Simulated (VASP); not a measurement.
# How SCF threshold and SCF solver change a VASP run on CrCuSe2, part 3 of 3

A convergence test on CrCuSe2: the SCF threshold and SCF solver. The series runs use LDA. The start is a cell from a database of measured crystal structures.

VASP 6.6.1; LDA, spin-polarised from a ferromagnetic start; plane waves and PAW (Cr_pv, Cu, Se).

Still holding for the runs below: The cell holds one magnetic atom, so no antiferromagnetic order fits into it.

So far. Step 11 (SCF solver: ALGO = VeryFast): Against the first of the series the energy stays within 0.01 meV an atom; the pressure moves by -0.01 GPa, after 23 cycles in 1.8 min. Step 12 (SCF solver: ALGO = All): Against the first of the series the energy stays within 0.01 meV an atom; the pressure moves by +0.02 GPa, after 31 cycles in 1.9 min.

**13. SCF solver: ALGO = Damped**

File INCAR:

```
SYSTEM = CrCuSe2
PREC = Accurate
ENCUT = 400
EDIFF = 1E-06
NELM = 100
ISMEAR = -1
SIGMA = 0.05
LREAL = .FALSE.
ALGO = Damped
GGA = CA
NBANDS = 28
ISPIN = 2
MAGMOM = 3 0.6 0 0
LASPH = .TRUE.
LMAXMIX = 4
LORBIT = 11
LWAVE = .FALSE.
LCHARG = .FALSE.
KPAR = 4
ISIF = 2
```

File POSCAR:

```
CrCuSe2
1.0
    1.8380000000      3.1835093843      0.0000000000
   -1.8380000000      3.1835093843      0.0000000000
    0.0000000000     -2.1223395895      6.4566666667
Cr Cu Se
1 1 2
Direct
    0.0000000000      0.0000000000      0.0000000000
    0.1440000000      0.1440000000      0.4320000000
    0.2610000000      0.2610000000      0.7830000000
    0.7390000000      0.7390000000      0.2170000000
```

File KPOINTS:

```
Automatic mesh
0
Gamma
9 9 9
0 0 0
```

PAW data sets: Cr_pv, Cu and Se (PBE family, release 64).

Command:

```
mpirun -np 4 vasp_std
```

Log:

```text
[... set-up lines as in an earlier step ...]
 entering main loop
       N       E                     dE             d eps       ncg     rms           ort
DAV:   1     0.422162822448E+03    0.42216E+03   -0.13425E+04  2380   0.130E+03
DAV:   2     0.107027962044E+03   -0.31513E+03   -0.29680E+03  2380   0.389E+02
DAV:   3     0.926609414805E+00   -0.10610E+03   -0.99037E+02  2380   0.200E+02
DAV:   4    -0.226631347933E+02   -0.23590E+02   -0.22446E+02  2380   0.101E+02
[...]
DMP:  98     0.409881417007E+03    0.26549E+03   -0.14452E+04  2380   0.464E+04  -0.270E+04
DMP:  99     0.213637361401E+03   -0.19624E+03   -0.20891E+03  2380   0.846E+03  -0.848E+03
DMP: 100     0.293397513912E+03    0.79760E+02   -0.15129E+04  2380   0.503E+04  -0.326E+04
 final diagonalization occupied
 -----------------------------------------------------------------------------
|                                                                             |
|           W    W    AA    RRRRR   N    N  II  N    N   GGGG   !!!           |
|           W    W   A  A   R    R  NN   N  II  NN   N  G    G  !!!           |
|           W    W  A    A  R    R  N N  N  II  N N  N  G       !!!           |
|           W WW W  AAAAAA  RRRRR   N  N N  II  N  N N  G  GGG   !            |
|           WW  WW  A    A  R   R   N   NN  II  N   NN  G    G                |
|           W    W  A    A  R    R  N    N  II  N    N   GGGG   !!!           |
|                                                                             |
|     The electronic self-consistency was not achieved in the given           |
|     number of steps (NELM). The forces and other quantities evaluated       |
|     might not be reliable so examine the results carefully. If you find     |
|     spurious results, we suggest increasing NELM, if you were close to      |
|     convergence or switching to a different ALGO or adjusting the           |
|     density mixing parameters otherwise.                                    |
|                                                                             |
 -----------------------------------------------------------------------------

   1 F= 0.29339751E+03 E0= 0.29340387E+03  d E =-.127051E-01  mag=    -0.1270
```

Run time: 4.3 min. Hardware: 4 MPI ranks of Intel Xeon Platinum 8488C (Sapphire Rapids), shared host; peak memory 2 GiB.

From OUTCAR (step 13):

```text
 spin component 1
 k-point     1 :       0.0000    0.0000    0.0000
  band No.  band energies     occupation
    ...
     14      12.5623      1.00000
     15      14.0158      1.00000
     16      16.2124      1.00000
     17      31.8969      1.00000
     18      22.8363      0.99124
     19      12.9951      0.33738
     20       5.8061      0.00000
     21      20.7232      0.00000
     22      54.9893      0.00000
     23      54.7398      0.00000
    ...

 k-point     2 :       0.1111    0.0000    0.0000
  band No.  band energies     occupation
    ...
     14      12.6062      1.00000
     15      14.0761      1.00000
     16      17.4771      1.00000
     17      31.5168      1.00000
     18      23.2010      0.58322
     19      13.3782      0.02056
     20       3.5549      0.00000
     21      25.5503      0.00000
     22      46.2616      0.00000
     23      53.2449      0.00000
    ...

  Total      762.7835734    762.7835734    150.1133561     -0.0000000      0.0000000      0.0000000
  in kB    16174.1665618  16174.1665617   3183.0240044     -0.0000000      0.0000000      0.0000000
  external PRESSURE =   11843.7857093 kB  Pullay stress =       0.0000000 kB

 POSITION                                       TOTAL-FORCE (eV/Angst)
 -----------------------------------------------------------------------------------
      0.00000      0.00000      0.00000         0.000000      0.000000     28.147581
      0.00000      0.00000      2.78928         0.000000      0.000000     72.296160
      0.00000      0.00000      5.05557         0.000000     -0.000000   -267.013755
      0.00000      4.24468      1.40110         0.000000      0.000000    166.570015
 -----------------------------------------------------------------------------------
    total drift:                                0.000000     -0.000028    237.978345

  FREE ENERGIE OF THE ION-ELECTRON SYSTEM (eV)
  ---------------------------------------------------
  free  energy   TOTEN  =       293.3975139116 eV

  energy  without entropy=      293.4102189886  energy(sigma->0) =      293.40386645

 magnetization (x)
# of ion       s       p       d       tot
------------------------------------------
    1       -0.001  -0.013  -0.008  -0.022
    2       -0.001  -0.016  -0.034  -0.052
    3       -0.002  -0.012  -0.001  -0.015
    4       -0.000  -0.014  -0.002  -0.016
--------------------------------------------------
tot         -0.005  -0.055  -0.045  -0.105

[... 8 parts as in an earlier step ...]

[... 16 further parts left out ...]
[key lines of the parts left out:]
E-fermi :  10.2789
```

The electronic loop ended without reaching EDIFF, so its numbers are not used.

**14. SCF solver: AMIX = 0.1, BMIX = 0.01**

Edit INCAR of step 13 so:

```diff
@@ -8,3 +8,3 @@
 LREAL = .FALSE.
-ALGO = Damped
+ALGO = Normal
 GGA = CA
@@ -20 +20,3 @@
 ISIF = 2
+AMIX = 0.1
+BMIX = 0.01
```

POSCAR is that of step 13.

KPOINTS is that of step 13.

Command:

```
mpirun -np 4 vasp_std
```

Log:

```text
[... set-up lines as in an earlier step ...]
 entering main loop
       N       E                     dE             d eps       ncg     rms          rms(c)
[... 5 cycles as in an earlier step ...]
DAV:   6    -0.250494054252E+02    0.17722E+01   -0.20300E+00 12544   0.237E+01    0.891E+00
DAV:   7    -0.245902208591E+02    0.45918E+00   -0.18269E+00 13156   0.197E+01    0.533E+00
DAV:   8    -0.245872660682E+02    0.29548E-02   -0.25252E-01 14676   0.432E+00    0.478E+00
DAV:   9    -0.245575218679E+02    0.29744E-01   -0.52322E-02 13472   0.266E+00    0.304E+00
[...]
DAV:  16    -0.245335982482E+02    0.18192E-04   -0.62211E-05 12416   0.624E-02    0.554E-02
DAV:  17    -0.245335870652E+02    0.11183E-04   -0.27483E-05 13532   0.138E-01    0.286E-02
DAV:  18    -0.245335877361E+02   -0.67092E-06   -0.63900E-06 12440   0.217E-02
   1 F= -.24533588E+02 E0= -.24530934E+02  d E =-.530718E-02  mag=     2.9781
```

The job ended after 1.7 min (4 MPI ranks; peak memory 1.2 GiB; 6.8 min of CPU time).

Parts of OUTCAR (step 14):

```text
  Total       -2.5773959     -2.5773959     -3.3437408      0.0000000     -0.0000000      0.0000000
  in kB      -54.6514519    -54.6514519    -70.9011339      0.0000000     -0.0000000      0.0000000
  external PRESSURE =     -60.0680126 kB  Pullay stress =       0.0000000 kB

 POSITION                                       TOTAL-FORCE (eV/Angst)
 -----------------------------------------------------------------------------------
      0.00000      0.00000      0.00000         0.000000     -0.000000     -0.637200
      0.00000      0.00000      2.78928         0.000000     -0.000000     -0.664186
      0.00000      0.00000      5.05557         0.000000      0.000000      0.848183
      0.00000      4.24468      1.40110         0.000000      0.000000      0.453204
 -----------------------------------------------------------------------------------
    total drift:                                0.000000     -0.000021     -0.000080

  FREE ENERGIE OF THE ION-ELECTRON SYSTEM (eV)
  ---------------------------------------------------
  free  energy   TOTEN  =       -24.5335877361 eV

  energy  without entropy=      -24.5282805576  energy(sigma->0) =      -24.53093415

[... 3 parts as in an earlier step ...]

[... 1 further part left out ...]
[key lines of the parts left out:]
E-fermi :   5.0913
```

Against the first of the series the energy stays within 0.01 meV an atom; the pressure moves by -0.01 GPa, after 18 cycles in 1.7 min.

**15. SCF solver: AMIX = 0.8**

Edit INCAR of step 14 so:

```diff
@@ -20,3 +20,2 @@
 ISIF = 2
-AMIX = 0.1
-BMIX = 0.01
+AMIX = 0.8
```

POSCAR is that of step 14.

KPOINTS is that of step 14.

Command:

```
mpirun -np 4 vasp_std
```

Log:

```text
[... set-up lines as in an earlier step ...]
 entering main loop
       N       E                     dE             d eps       ncg     rms          rms(c)
[... 5 cycles as in an earlier step ...]
DAV:   6    -0.455269047656E+02   -0.18705E+02   -0.71498E+01 11676   0.154E+02    0.505E+01
DAV:   7    -0.275857767068E+02    0.17941E+02   -0.57077E+01 10840   0.877E+01    0.146E+01
DAV:   8    -0.240433075876E+02    0.35425E+01   -0.15161E+01 12224   0.801E+01    0.658E+00
DAV:   9    -0.245247622237E+02   -0.48145E+00   -0.21171E+00 14632   0.209E+01    0.321E+00
[...]
DAV:  17    -0.245335848798E+02   -0.73016E-05   -0.14710E-05 12892   0.583E-02    0.201E-02
DAV:  18    -0.245335875954E+02   -0.27156E-05   -0.31845E-06 10388   0.158E-02    0.107E-02
DAV:  19    -0.245335876192E+02   -0.23747E-07   -0.52595E-07  6088   0.121E-02
   1 F= -.24533588E+02 E0= -.24530935E+02  d E =-.530543E-02  mag=     2.9781
```

Run time: 1.7 min. Hardware: 4 MPI ranks; peak memory 1.2 GiB.

Parts of OUTCAR (step 15):

```text
  Total       -2.6171310     -2.6171310     -3.3764671      0.0000000     -0.0000000      0.0000000
  in kB      -55.4940006    -55.4940006    -71.5950674      0.0000000     -0.0000000      0.0000000
  external PRESSURE =     -60.8610229 kB  Pullay stress =       0.0000000 kB

 POSITION                                       TOTAL-FORCE (eV/Angst)
 -----------------------------------------------------------------------------------
      0.00000      0.00000      0.00000         0.000000     -0.000000     -0.637096
      0.00000      0.00000      2.78928         0.000000     -0.000000     -0.664132
      0.00000      0.00000      5.05557         0.000000      0.000000      0.848463
      0.00000      4.24468      1.40110         0.000000      0.000000      0.452766
 -----------------------------------------------------------------------------------
    total drift:                                0.000000     -0.000020     -0.000030

  FREE ENERGIE OF THE ION-ELECTRON SYSTEM (eV)
  ---------------------------------------------------
  free  energy   TOTEN  =       -24.5335876192 eV

  energy  without entropy=      -24.5282821843  energy(sigma->0) =      -24.53093490

[... 3 parts as in an earlier step ...]

[... 1 further part left out ...]
[key lines of the parts left out:]
E-fermi :   5.0917
```

Against the first of the series the energy stays within 0.01 meV an atom; the pressure moves by -0.09 GPa, after 19 cycles in 1.7 min.

**16. SCF solver: IMIX = 1, AMIX = 0.2**

Edit INCAR of step 15 so:

```diff
@@ -20,2 +20,3 @@
 ISIF = 2
-AMIX = 0.8
+IMIX = 1
+AMIX = 0.2
```

POSCAR is that of step 15.

KPOINTS is that of step 15.

Command:

```
mpirun -np 4 vasp_std
```

Log:

```text
[... set-up lines as in an earlier step ...]
 entering main loop
       N       E                     dE             d eps       ncg     rms          rms(c)
[... 5 cycles as in an earlier step ...]
DAV:   6    -0.245943775557E+02    0.22272E+01   -0.61871E+00 12408   0.421E+01    0.613E+00
DAV:   7    -0.246049244424E+02   -0.10547E-01   -0.75172E-01 12024   0.570E+00    0.457E+00
DAV:   8    -0.245765589813E+02    0.28365E-01   -0.40035E-02 14624   0.282E+00    0.359E+00
DAV:   9    -0.245595940123E+02    0.16965E-01   -0.16488E-02 13884   0.192E+00    0.280E+00
[...]
DAV:  28    -0.245335912647E+02    0.22020E-05   -0.26136E-07  5428   0.655E-03    0.331E-02
DAV:  29    -0.245335898994E+02    0.13654E-05   -0.38852E-07  5380   0.496E-03    0.262E-02
DAV:  30    -0.245335890538E+02    0.84555E-06   -0.13601E-07  5336   0.522E-03
   1 F= -.24533589E+02 E0= -.24530937E+02  d E =-.530400E-02  mag=     2.9782
```

Wall time 2.1 min (4 MPI ranks); peak memory 1.2 GiB; 8.4 min of CPU time.

From OUTCAR (step 16):

```text
  Total       -2.5307365     -2.5307365     -3.2895323      0.0000000     -0.0000000      0.0000000
  in kB      -53.6620799    -53.6620799    -69.7516907      0.0000000     -0.0000000      0.0000000
  external PRESSURE =     -59.0252835 kB  Pullay stress =       0.0000000 kB

 POSITION                                       TOTAL-FORCE (eV/Angst)
 -----------------------------------------------------------------------------------
      0.00000      0.00000      0.00000         0.000000     -0.000000     -0.637046
      0.00000      0.00000      2.78928         0.000000     -0.000000     -0.664396
      0.00000      0.00000      5.05557         0.000000      0.000000      0.848566
      0.00000      4.24468      1.40110         0.000000      0.000000      0.452876
 -----------------------------------------------------------------------------------
    total drift:                                0.000000     -0.000020     -0.000150

  FREE ENERGIE OF THE ION-ELECTRON SYSTEM (eV)
  ---------------------------------------------------
  free  energy   TOTEN  =       -24.5335890538 eV

  energy  without entropy=      -24.5282850569  energy(sigma->0) =      -24.53093706

[... 3 parts as in an earlier step ...]

[... 1 further part left out ...]
[key lines of the parts left out:]
E-fermi :   5.0910
```

Against the first of the series the energy stays within 0.01 meV an atom; the pressure moves by +0.09 GPa, after 30 cycles in 2.1 min.

**17. The SCF solver series as a table**

This step: convergence of LDA results with the solver; plane waves and PAW (VASP 6.6.1).

No new run; the numbers come from the runs before.

Differences are taken from the run with ALGO = Normal. Results of the series, by row:

```
                setting         status  energy less the reference (meV/atom)  pressure (GPa)  largest force difference (meV/Å)  moment (μB)  SCF cycles  wall time (s)
          ALGO = Normal      converged                                     0          -5.997                                 0        2.978          15             72
            ALGO = Fast      converged                              -3.25e-5          -6.006                             0.464        2.978          20            112
        ALGO = VeryFast      converged                              -3.22e-4          -6.006                             0.585        2.978          23            107
             ALGO = All      converged                               6.68e-4           -5.98                             1.419        2.978          31            116
          ALGO = Damped  not_converged                                     -               -                                 -       -0.127           -          257.1
AMIX = 0.1, BMIX = 0.01      converged                              -1.10e-4          -6.007                              0.89        2.978          18            103
             AMIX = 0.8      converged                              -2.98e-4          -6.086                               0.6        2.978          19            102
   IMIX = 1, AMIX = 0.2      converged                              -8.38e-4          -5.903                             0.562        2.978          30            127
```

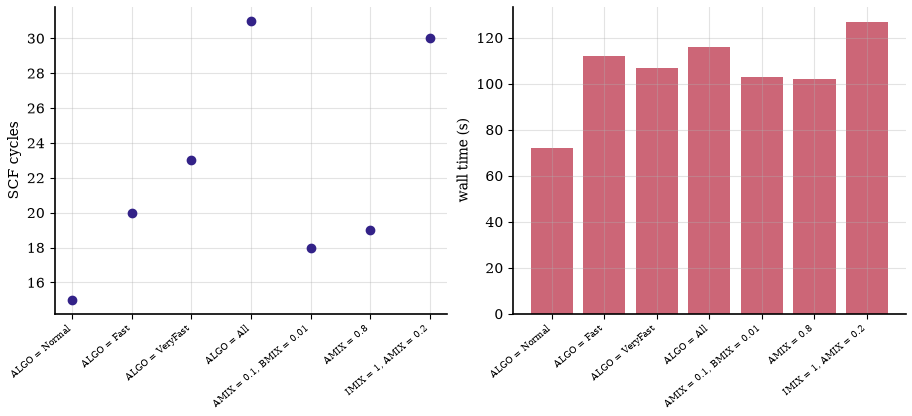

The SCF cycles and the wall time by setting.

**18. What came out**

```json
{"SCF threshold from which the energy stays within 10 meV/atom of the reference": "EDIFF = 0.01", "SCF threshold from which the energy stays within 1 meV/atom of the reference": "EDIFF = 0.01", "SCF threshold from which the pressure stays within 0.2 GPa of the reference": "EDIFF = 1E-04", "spread of the pressure over the SCF threshold": "0.575 GPa", "spread of the energy over the SCF threshold": "0.0499 meV/atom", "fewest SCF cycles": "ALGO = Normal (15)", "most SCF cycles among converged runs": "ALGO = All (31)", "spread of the pressure over the SCF solver": "0.184 GPa", "spread of the energy over the SCF solver": "0.00151 meV/atom"}
```

What this shows: From EDIFF = 0.01 on, the energy stays within 1 meV an atom of the reference, at 70 % of its time. The pressure holds within 0.2 GPa from EDIFF = 1E-04 on. The loosest stop saves 8 of 18 cycles and costs -0.0 meV an atom, -0.56 GPa, 17.2 meV/Å in forces. All SCF solvers that converged agree within 0.05 meV an atom. No setting beats the 72 s of ALGO = Normal by a fifth or more; the slowest converged run is IMIX = 1, AMIX = 0.2, at 2.1 min. On a shared host such times are rough. Yet the pressure of IMIX = 1, AMIX = 0.2 is +0.09 GPa off: EDIFF tests the energy, which is second order in the error of the density, while the stress is first order. ALGO = Damped did not converge.

[Lines on the potential files, build, host, timing and source positions are cut from VASP's logs without a mark.]

[Logs are printed without paths, hosts, clocks, repeated set-up lines and the standing remarks that a program may print on its own settings, such as how far it seeks lower states.]

[Hosts, paths, dates, database ids (printed as entryN), source tags and the programs' standing remarks are cut or masked in the printed files.]

[A measured line is paired with the nearest computed mode of its activity, which favours agreement.]

[In band tables of VASP the shares of atoms and orbitals are scaled to a sum of 1 inside the atoms' spheres.]
